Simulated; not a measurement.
**AgBr (Bromargyrite): band gap by G0W0 on PBE**

How far does one-shot GW move the PBE gap of AgBr (Bromargyrite)?

Program: an electronic-structure code. Level of theory: PBE, then G0W0 on it, plane waves, PAW. Results are calculated unless marked as measured.

In doubt: one-shot GW on d or f shells is unsure (step 3), so the values of those runs are not to be relied on.

## Step 1: The starting structure

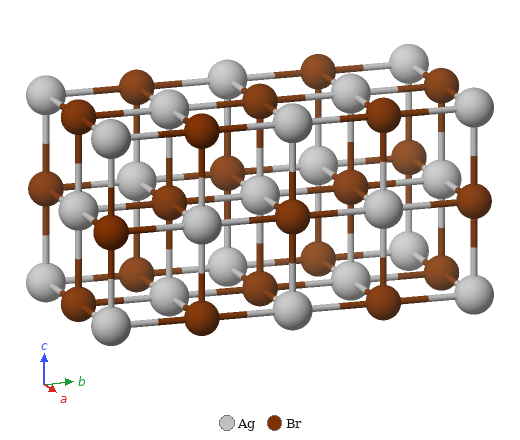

The cell as given, slightly off an axis (silver light grey, bromine brown). 1×2×1 cells are drawn. This picture shows the conventional cell, with its axes. Some periodic images of atoms are drawn too.

Coordinates:

```cif
data_structure
_symmetry_space_group_name_H-M 'P 1'
_symmetry_Int_Tables_number 1
_cell_length_a 4.0832
_cell_length_b 4.0832
_cell_length_c 4.0832
_cell_angle_alpha 60.000
_cell_angle_beta 60.000
_cell_angle_gamma 60.000
_cell_volume 48.14
loop_
_atom_site_label
_atom_site_type_symbol
_atom_site_fract_x
_atom_site_fract_y
_atom_site_fract_z
_atom_site_occupancy
Ag1 Ag 0.00000 0.00000 0.00000 1
Br2 Br 0.50000 0.50000 0.50000 1
```

The cell and positions come from the Crystallography Open Database and are kept as given unless a step says otherwise.

## Step 2: Bands along the symmetry lines

Levels along a band path and on the mesh show where this functional puts the band edges.

This step: DFT, PBE, plane waves, PAW; PAW set soft_1.

input.yaml

```yaml
crystal:
  lattice:
    - [0.0, 2.88725, 2.88725]
    - [2.88725, 0.0, 2.88725]
    - [2.88725, 2.88725, 0.0]
  atoms:
    - { symbol: Ag, position: [0.0, 0.0, 0.0] }
    - { symbol: Br, position: [0.5, 0.5, 0.5] }
kpoints:
  mp_grid: { grid: [8, 8, 8] }
  band_path:
    path:
      - [[0.0, 0.0, 0.0], [0.5, 0.0, 0.5], [0.625, 0.25, 0.625]]
      - [[0.375, 0.375, 0.75], [0.0, 0.0, 0.0], [0.5, 0.5, 0.5], [0.5, 0.25, 0.75], [0.5, 0.0, 0.5]]
    npoints: 10
hamiltonian:
  xc: pbe
  pseudopotentials: { kind: paw, paw: { folder: soft_1 } }
scf:
  occupations: { method: fermi_dirac, width: 0.02 }
  n_extra_bands: 4
output:
  eigenvalues: true
  write_density: true
  write_potential: true
  elf: true
  volumetric_format: npy
```

On the command line:

```bash
> dft run input.yaml --threads 3 --pin off --max-ram 92160MiB --backend cuda --events-out ev --progress --plain --runs-dir out --devices 1 --max-vram 13GiB
```

Numbers of over 12 decimals in the logs are rounded to 6 here.

Log:

```text
scf.n_extra_bands = 4 over 13 filled bands (N_el = 26.0): the run solves 17 bands
GPUs: using 1 of 1 available (devices: 1).
Engine: dft, x86_64-unknown-linux-gnu
Pseudopotentials: kind: paw
Pseudopotential: Ag, paw, valence charge 19, recommended cutoff 420 eV (normal), soft_1/Ag.paw
Pseudopotential: Br, paw, valence charge 7, recommended cutoff 420 eV (normal), soft_1/Br.paw
Functional definition: PBE
  parameter kappa = 0.804
  parameter beta = 0.066725
  exchange = pbe_x(kappa = kappa, mu = beta*pi^2/3)
  correlation = pbe_c(beta = beta)
device memory: the entry about to start is reckoned to put 0.8 GiB on a device that reports 39.9 GiB free (of which the cap on the GPU budget leaves the run 13.0 GiB)
GPU FFT provider: cuFFT
GPU libraries: cuBLAS 13.8.2, cuFFT 12.4.0, cuSOLVER 12.3.4
Crystal: 2 atoms, lattice volume = 48.137 Å³
Basis set: ecut = 420 eV, 941 PW (Γ)
Bands: 17, of which v1, the nominal top of the filled ones, is band 13 counted from 1 (12 counted from 0)
Symmetry: 48 space group operations
Space group: Fm-3m (ITA 225), of the structure as read, at distance tolerance 3.6e-5 Å
k-points: 29 of 512
Non-local potential: Ag, projectors of the file, l = 0: 3, l = 1: 2, l = 2: 2, l = 3: 1
Non-local potential: Br, projectors of the file, l = 0: 2, l = 1: 2, l = 2: 2
PAW form: soft (Blöchl's): semilocal exchange-correlation on the pseudo side does not see the compensation charge
PAW one-centre angular grid: Ag, 590 points (default); XC on 64 Gauss nodes
PAW one-centre angular grid: Br, 110 points (default); XC on 64 Gauss nodes
Initial density: superposition of atomic densities (chi_scale 0.1, normalization cell, long waves kept (reshape's long-wave potential 0.00 eV rms))
Initial wavefunctions: pseudopotential atomic-orbital guess
GPU buffer pool allocated for 27000 grid points (all kernels)
GPU transforms: local potential and band sums: pruned to the plane-wave sphere, on 27×27×27
Functional: x = pbe(κ = 0.804, μ = 0.219515), c = pbe(β = 0.066725)
SCF iter   1: F=—  HF=-10374.813028 eV  |F-HF|=—  |Δ(HF+E_count)|=         —  Δρ=4.37e-2  dr2=1.18e0  ethr=3.10e-3  ⟨swp⟩=5.1  Hψ=2301  notcnv=0
preconditioner: auto → none  [insulator: Δε(μ)=0.742 eV  Ē_g=11.027 eV  σ=0.020 eV  W_gap=1.00  n_scr=14 (ndim 8)  ℏωp=22.7 eV  f_vac=0.009  D(μ)=0.00/eV (n_scr^D=0)  ε∞_Penn≈5.2]
SCF iter   2: F=—  HF=-10374.517196 eV  |F-HF|=—  |Δ(HF+E_count)|=   2.96e-1  Δρ=2.67e-2  dr2=3.01e-1  ethr=3.10e-3  ⟨swp⟩=3.2  Hψ=1293  notcnv=0
SCF iter   3: F=—  HF=-10374.430263 eV  |F-HF|=—  |Δ(HF+E_count)|=   8.69e-2  Δρ=5.07e-3  dr2=3.94e-3  ethr=1.16e-3  ⟨swp⟩=2.0  Hψ=992  notcnv=0
SCF iter   4: F=—  HF=-10374.433218 eV  |F-HF|=—  |Δ(HF+E_count)|=   2.95e-3  Δρ=1.72e-3  dr2=9.72e-4  ethr=1.51e-5  ⟨swp⟩=2.0  Hψ=842  notcnv=0
SCF iter   5: F=—  HF=-10374.433163 eV  |F-HF|=—  |Δ(HF+E_count)|=   5.52e-5  Δρ=2.71e-4  dr2=4.59e-5  ethr=3.74e-6  ⟨swp⟩=3.0  Hψ=973  notcnv=0
SCF iter   6: F=—  HF=-10374.433270 eV  |F-HF|=—  |Δ(HF+E_count)|=   1.07e-4  Δρ=1.38e-4  dr2=1.21e-5  ethr=1.77e-7  ⟨swp⟩=2.0  Hψ=734  notcnv=0
SCF iter   7: F=—  HF=-10374.433266 eV  |F-HF|=—  |Δ(HF+E_count)|=   3.54e-6  Δρ=3.52e-5  dr2=8.07e-7  ethr=4.65e-8  ⟨swp⟩=2.2  Hψ=674  notcnv=0
SCF iter   8: F=-10374.433266 eV  HF=-10374.433266 eV  |F-HF|=1.10e-8  |Δ(HF+E_count)|=   2.23e-7  Δρ=4.59e-6  dr2=1.25e-8  ethr=3.85e-10  ⟨swp⟩=4.0  Hψ=1891  notcnv=0
SCF 1 converged in 8 iterations: F = -10374.433266 eV  dr2 = 1.25e-8
  greatest PAW one-centre occupation: 1.001 electrons in one spin orbital (limit 2), on the Ag atom at site 0 (counted from 0), in its partial waves of l = 0
device memory: the entry about to start is reckoned to put 0.9 GiB on a device that reports 36.7 GiB free (of which the cap on the GPU budget leaves the run 13.0 GiB)
NSCF: frozen V_eff on 62 k-points, pencils in batches of 32, up to order 76
SCF converged after 8 iterations
Free energy (F): -10374.433266 eV
Harris-Foulkes:  -10374.433266 eV  (|F-HF|=1.10e-8)
Internal energy: -10374.433266 eV  (E = F + TS)
E sigma→0 (E₀):  -10374.433266 eV
Fermi energy:    8.244920 eV
--- Per-component energies (eV) ---
  E_band       = -368.165990
  E_kinetic    = 600.335230
  E_local      = -3221.360111  (includes V_loc(G=0)·N_el)
  E_nonlocal   = 85.690677
  E_hartree    = 1492.210314
  E_xc         = -354.123763
  E_vxc        = -307.735964  (∫ρ·V_xc dr)
  E_paw        = -6271.984717  (= ΣΔE_a)
  E_vpaw       = -509.508197  (= ΣTr[D̂ρ^β])
  E_aug_tail   = 0.000363  (compensation charges beyond the density's cutoff)
  E_ewald      = -2705.201259
  E_smearing   = -0.000000  (= −TS)
  E_closure    = 0.000000  (closes the sum)
  Σ components = -10374.433266   (vs F -10374.433266, Δ=0.00e0)
--- Band table (eV; the first three rows and the last of 29) ---
  k-point 0: bands = [... 9 lower, 5.1616, 6.0139, 6.0139, 6.0139, 8.5596, 17.8111, 17.8111, 17.8111]
  k-point 1: bands = [... 9 lower, 5.2027, 5.6671, 6.4666, 6.4666, 9.3946, 16.4765, 17.4326, 17.4326]
  k-point 2: bands = [... 9 lower, 5.3045, 5.6317, 7.1408, 7.1408, 10.7420, 15.0425, 16.1251, 16.1251]
  k-point 28: bands = [... 9 lower, 5.5603, 5.6545, 5.6545, 6.4023, 11.6448, 15.0243, 15.5567, 15.5567]
```

The job ended after 7.8 s (1 × NVIDIA H100 80GB HBM3 (shared by 6 runs) with 3 threads of AMD EPYC 7R13 (Zen 3), shared host; peak memory 0.9 GiB; 3.8 s of CPU time).

The column dr2 measures how far the density is from self-consistency, as an energy; F and HF (Harris–Foulkes) agree once it is small.

This step gave:

- filled bands: 13
- gap: 0.6758 eV
- valence top at: L
- conduction bottom at: Γ
- least direct gap: 2.546 eV

Over mesh and path the gap is 0.676 eV, from k = (0.500, 0.500, 0.500) to k = Γ. The least direct gap found is 2.546 eV, at k = Γ.

The electronic bands at the labelled points (eV, zero at the top of the highest nominally filled band):

| point | band 10 | band 11 | band 12 | band 13 | band 14 | band 15 | band 16 | band 17 |
| --- | --- | --- | --- | --- | --- | --- | --- | --- |
| Γ | -2.72 | -1.87 | -1.87 | -1.87 | 0.68 | 9.93 | 9.93 | 9.93 |
| X | -2.57 | -2.33 | -2.33 | -2.24 | 1.64 | 7.09 | 8.99 | 10.96 |
| U | -2.38 | -2.16 | -1.97 | -1.17 | 2.98 | 6.84 | 8.20 | 9.14 |
| jump to K | -2.38 | -2.16 | -1.97 | -1.17 | 2.98 | 6.84 | 8.20 | 9.14 |
| Γ | -2.72 | -1.87 | -1.87 | -1.87 | 0.68 | 9.93 | 9.93 | 9.93 |
| L | -2.43 | -2.10 | 0.00 | 0.00 | 3.79 | 6.49 | 6.80 | 6.80 |
| W | -2.32 | -2.23 | -2.23 | -1.48 | 3.76 | 7.14 | 7.67 | 7.67 |
| X | -2.57 | -2.33 | -2.33 | -2.24 | 1.64 | 7.09 | 8.99 | 10.96 |

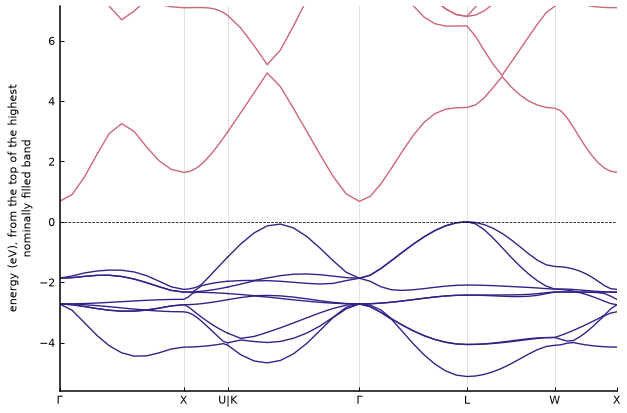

Electronic bands along the path; lines of filled and empty bands in two colours.

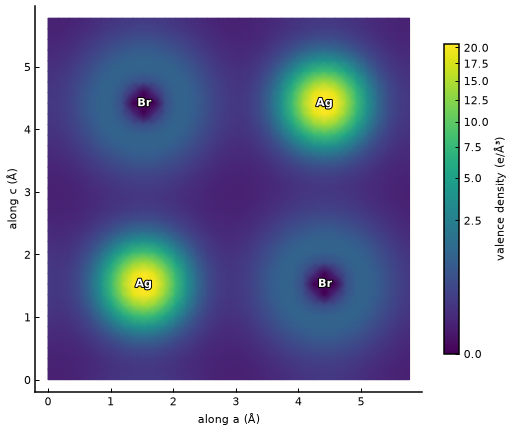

Valence density in the ac plane of the conventional cell at fractional y = 0.000, with atoms of Ag and Br within 0.2 Å of it. It is the smooth field of the valence electrons, not physical close to the nuclei. The map starts off the cell's origin, so that atoms lie inside it. The colour scale is stretched toward low values.

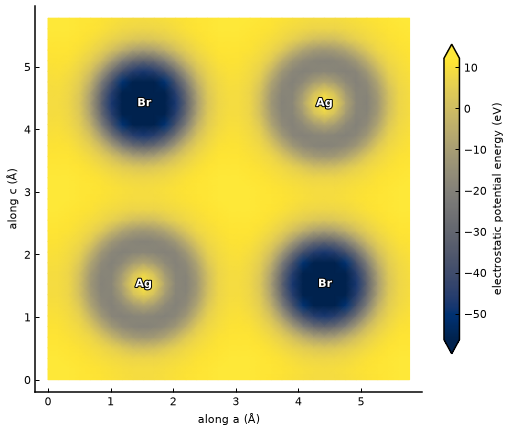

Electrostatic potential energy in the ac plane of the conventional cell at fractional y = 0.000, with atoms of Ag and Br within 0.2 Å of it. With pseudopotentials it is smooth inside the atoms' cores, unlike the true potential. The map starts off the cell's origin, so that atoms lie inside it.

## Step 3: G0W0 on the 4×4×4 mesh

G0W0 replaces the xc potential by a self-energy built once from the orbitals of the start. Levels are corrected in the window of bands that the input names, at points of the mesh.

This step: G0W0 on PBE, plane waves, PAW; PAW set soft_1.

input.yaml, the sections that differ from step 2:

```yaml
kpoints:
  mp_grid: { grid: [4, 4, 4] }
scf:
  occupations: { method: fixed }
gw:
  n_empty_bands: 309
  ecut_chi: 200.0
  qp_bands: [v2, c2]
  qp_kpoints: band_edges
  screening: { model: contour_deformation }
# crystal, hamiltonian: as in step 2
# output: removed
```

Log:

```text
GPUs: using 1 of 1 available (devices: 1).
[...]
GPU FFT provider: cuFFT
GPU libraries: cuBLAS 13.8.2, cuFFT 12.4.0, cuSOLVER 12.3.4
Crystal: 2 atoms, lattice volume = 48.137 Å³
Basis set: ecut = 420 eV, 941 PW (Γ)
Bands: 17, of which v1, the nominal top of the filled ones, is band 13 counted from 1 (12 counted from 0)
Symmetry: 48 space group operations
[...]
k-points: 8 of 64
[...]
GPU buffer pool allocated for 27000 grid points (all kernels)
[...]
SCF iter   1: F=—  HF=-10374.782537 eV  |F-HF|=—  |Δ(HF+E_count)|=         —  Δρ=4.36e-2  dr2=1.15e0  ethr=3.10e-3  ⟨swp⟩=4.1  Hψ=524  notcnv=0  defer=3
[...]
SCF iter   8: F=-10374.410102 eV  HF=-10374.410102 eV  |F-HF|=1.83e-8  |Δ(HF+E_count)|=   2.72e-7  Δρ=6.06e-6  dr2=1.96e-8  ethr=3.85e-10  ⟨swp⟩=5.1  Hψ=523  notcnv=0
SCF 1 converged in 8 iterations: F = -10374.410102 eV  dr2 = 1.96e-8
[...]
NSCF: frozen V_eff on 8 k-points
the band table was solved once the SCF had ended and its energy, with any forces and stress, was formed, with the checks that follow a solve (722 applications of the Hamiltonian). They found nothing against the state; the energy, forces and stress were not computed again (output.eigenvalues in the input reference)
[...]
G₀W₀ screening: q 1/8
[... further progress lines ...]
[...]
SCF converged after 8 iterations
Free energy (F): -10374.410102 eV
[...]
Internal energy: -10374.410102 eV  (E = F + TS)
E sigma→0 (E₀):  -10374.410102 eV
Fermi energy:    7.895365 eV
[...]
--- Band table (eV; the first three rows and the last of 8) ---
  k-point 0: bands = [... 9 lower, 5.1626, 6.0310, 6.0310, 6.0310, 8.5655, 17.8173, 17.8173, 17.8173]
  k-point 1: bands = [... 9 lower, 5.3050, 5.6349, 7.1528, 7.1528, 10.7507, 15.0484, 16.1293, 16.1293]
  k-point 2: bands = [... 9 lower, 5.4551, 5.7901, 7.8954, 7.8954, 11.6754, 14.3813, 14.6883, 14.6883]
  k-point 7: bands = [... 9 lower, 5.5624, 5.6582, 5.6582, 6.4076, 11.6511, 15.0285, 15.5660, 15.5660]
--- G₀W₀: contour deformation, 8 samples at zero and on the imaginary axis and 3 off it, 64 q-points, 309 empty bands' worth ---
  eigenvalues of the whole cell's RPA ε∞ on this k-mesh (on a slab, of 1 + 4πα/V) = 6.6587, 6.6587, 6.6587; static W/v taken at q = 0 is 0.150179
  bands read: the sum over 322 bands ends inside a degenerate multiplet in 1 slot, whose members it reads at an even weight; the widest, k=1: bands 322 to 323 (counted from 1) at 1/2 each
  gw.qp_kpoints: band_edges: 6 of 8 stored k-points solved, in 1 pass; an edge of the gap read off the rows below is read off those points alone
    valence top: of the k-points left out ik 7 came nearest to being solved in a further pass, in band 13 (counted from 1, as in the quasiparticle table): it holds the edge there only if its correction is more favourable than any solved in that band by at least 1.488 eV; those differ by 0.111 eV
    conduction bottom: of the k-points left out ik 3 came nearest to being solved in a further pass, in band 14 (counted from 1, as in the quasiparticle table): it holds the edge there only if its correction is more favourable than any solved in that band by at least 2.484 eV; those differ by 0.223 eV
    ik  band        ε_KS         Σx   Σc(E_QP)       V_xc       Z   E_QP_lin       E_QP  E_QP is
     0    12      6.0310   -19.7639     2.5660   -16.1937  0.7465     5.0007     5.0268  root
     0    13      6.0310   -19.7639     2.5660   -16.1937  0.7465     5.0007     5.0268  root
     0    14      8.5655    -8.4430    -4.0068   -12.5826  0.8021     8.6984     8.6982  root
     0    15     17.8173    -7.9087    -4.6447   -12.8013  0.7714    18.0668    18.0652  root
     1    12      7.1528   -26.3731     3.3260   -22.0823  0.7527     6.1681     6.1880  root
     1    13      7.1528   -26.3731     3.3260   -22.0823  0.7527     6.1681     6.1880  root
     1    14     10.7507    -9.4356    -4.1032   -13.6949  0.7910    10.9071    10.9068  root
     1    15     15.0484    -6.9107    -4.8249   -11.9056  0.7745    15.2191    15.2185  root
     2    12      7.8954   -28.2990     3.3623   -24.0137  0.7593     6.9564     6.9725  root
     2    13      7.8954   -28.2990     3.3623   -24.0137  0.7593     6.9564     6.9725  root
     2    14     11.6754    -5.8272    -4.0271    -9.8948  0.8062    11.7159    11.7159  root
     2    15     14.3813   -10.1348    -5.7635   -16.2318  0.7129    14.7164    14.7147  root
     4    12      6.6473   -29.2354     4.0771   -24.1738  0.7424     5.6385     5.6627  root
     4    13      6.8385   -27.4989     3.6964   -22.8194  0.7471     5.8326     5.8554  root
     4    14     11.2995    -8.4934    -4.4861   -13.2238  0.7867    11.5447    11.5438  root
     4    15     14.1377    -7.5188    -4.4129   -12.0646  0.7830    14.2708    14.2705  root
     5    12      6.0570   -29.4780     4.3333   -24.1091  0.7353     4.9925     5.0214  root
     5    13      7.7997   -28.2157     3.3907   -23.8964  0.7585     6.8546     6.8712  root
     5    14     12.8212   -10.2543    -4.6854   -15.2035  0.7660    13.0863    13.0850  root
     5    15     13.0997    -6.5200    -4.5347   -11.2208  0.7840    13.2663    13.2658  root
     6    12      5.5549   -35.3165     5.6838   -28.5441  0.7196     4.4307     4.4664  root
     6    13      5.6457   -35.4782     5.7399   -28.7043  0.7116     4.5765     4.6117  root
     6    14      9.5228    -7.7801    -4.2904   -12.2809  0.7984     9.7337     9.7332  root
     6    15     14.9788    -8.6624    -3.9433   -12.7398  0.7936    15.1132    15.1129  root
```

Elapsed: 9.2 s, on 1 × NVIDIA H100 80GB HBM3 (shared by 6 runs) with 3 threads; peak memory 1.2 GiB.

This step gave:

* bands summed: 322
* RPA ε∞ on this mesh (eigenvalues): 6.659, 6.659, 6.659
* plane waves in the screening matrix: 331
* q-points in the mesh: 64
* G0W0 gap over the corrected points: 1.726 eV
* k of the valence top: 0, 0, -0.5
* k of the conduction bottom: 0, 0, 0
* starting gap on the mesh: 0.6701 eV
* Z at the valence top: 0.7593
* Z at the conduction bottom: 0.8021
* least direct G0W0 gap over the corrected points: 3.671 eV

Over 6 of 8 irreducible mesh points the G0W0 gap is 1.726 eV, from k = (0.000, 0.000, -0.500) to k = Γ. The PBE gap of this run on the mesh is 0.670 eV. The two states that bound the G0W0 gap lie that far apart at the start, so the correction of the gap is 1.726 − 0.670 = +1.056 eV. The start of this run differs from the step before in mesh (8×8×8 and 4×4×4).

Labels follow the order of the start: v1 is the top filled band, c1 the lowest empty one; levels that stay degenerate share a row, the window can cut a multiplet, doubted levels are not marked in this list, bands outside the window were not corrected, and the list may be a part of the corrected levels. Levels before and after the correction, in eV, zero at the valence-band top of each column:

|  | conduction bottom | valence top |
| --- | --- | --- |
| Kohn-Sham | 0.67 | 0.00 |
| G0W0 | 1.73 | 0.00 |

|  | level | occupation | energy (eV) |
| --- | --- | --- | --- |
| Kohn-Sham | Γ v2-v1 | 2 | -1.864 |
| Kohn-Sham | Γ c1 | 0 | 0.670 |
| Kohn-Sham | Γ c2 | 0 | 9.922 |
| Kohn-Sham | (0 0 -0.5) v2-v1 | 2 | 0.000 |
| Kohn-Sham | (0 0 -0.5) c1 | 0 | 3.780 |
| Kohn-Sham | (0 0 -0.5) c2 | 0 | 6.486 |
| G0W0 | Γ v2-v1 | 2 | -1.946 |
| G0W0 | Γ c1 | 0 | 1.726 |
| G0W0 | Γ c2 | 0 | 11.093 |
| G0W0 | (0 0 -0.5) v2-v1 | 2 | 0.000 |
| G0W0 | (0 0 -0.5) c1 | 0 | 4.743 |
| G0W0 | (0 0 -0.5) c2 | 0 | 7.742 |

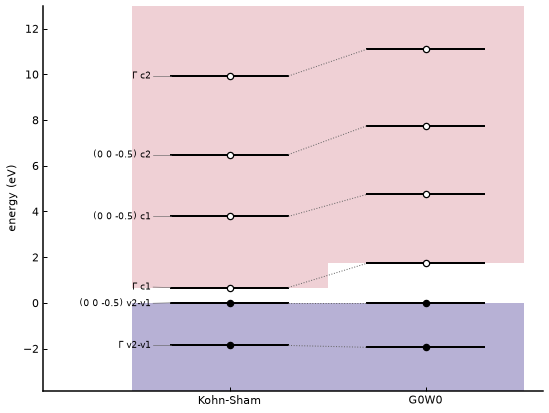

Levels before and after the correction. Shaded: valence and conduction bands. Filled marks are occupied levels, open marks empty ones.

The parts of the quasiparticle energy for the two states that bound the G0W0 gap, in eV on the run's own scale (QP = start + Σx + Σc − Vxc, with Σc at the quasiparticle energy):

| edge | k | band | start | Σx | Σc | Vxc | Z | QP |
| --- | --- | --- | --- | --- | --- | --- | --- | --- |
| valence top | (0.000, 0.000, -0.500) | 12 | 7.895 | −28.299 | 3.362 | −24.014 | 0.759 | 6.973 |
| conduction bottom | Γ | 14 | 8.566 | −8.443 | −4.007 | −12.583 | 0.802 | 8.698 |

[end of part 1 of 2]

[Paths, hosts, dates, memory and timing lines, banners, echoed tables and standing remarks are left out of the program output.]

[Logs are printed without paths, hosts, clocks, repeated set-up lines and the standing remarks that a program may print on its own settings, such as how far it seeks lower states.]

[Runs of the session that timed out or met a known fault of the program may be left out.]

[Cells called generated may have been cut or substituted from an entry of the Crystallography Open Database or the Materials Project.]

[Hosts, paths, dates, database ids (printed as entryN), source tags and the programs' standing remarks are cut or masked in the printed files.]

[Where an RPA ε∞ is given, it is that of the G0W0 mesh and is not shown converged in it. Names of k-points follow the symmetry that the program found, which can be lower than the space group named. Band edges on a path are those of the sampled points; other points can move an edge, and change direct to indirect where valleys lie close.]

[Hybrid gaps are those of their k-mesh and are not shown converged in it.]
